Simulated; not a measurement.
# ³¹P MAS spectrum of paramagnetic LiMnPO₄ at two spinning rates

LiMnPO₄ (space group P1, No. 1). Each Mn ion has spin 5/2; the little of its spin density that sits at the other nuclei shifts their NMR lines. That density was computed with r²SCAN, relaxed atoms and all moments parallel, and scaled down to the polarisation that a field gives above the ordering temperature, as S(S + 1)/(T − θ), with θ set to zero, which leaves the size of the shifts rough. The spread of the sidebands comes from the dipole fields of the ions. The spectra are drawn for 11.7 T (201.8 MHz) and 298 K, with lines of a set width; real ones are often much broader and then run together.

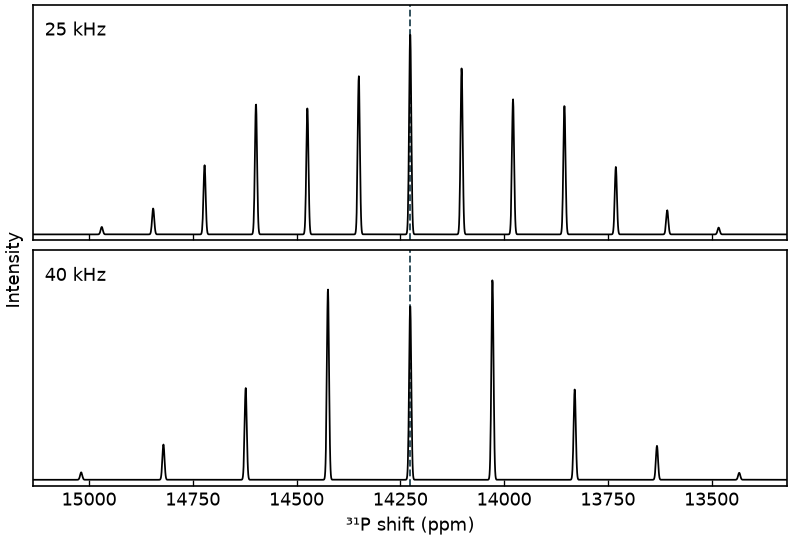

The isotropic line stands at 14226 ppm (dashed) in both spectra. All others are sidebands, 124 ppm apart at 25 kHz and 198 ppm at 40 kHz, so they move when the rate changes and give themselves away. Faster spinning also leaves fewer of them. Orbital shifts and those from an anisotropic g aren't included. NMR of LiMnPO₄ has been measured on another structure (Pnma).

Measured cost: 4 min on 4 threads of Arm Neoverse N1, shared host (SCF and fields at the nuclei, r2SCAN, spin-polarised, LiMnPO4, 14 atoms, k-mesh 6×5×4, cutoff 500 eV).
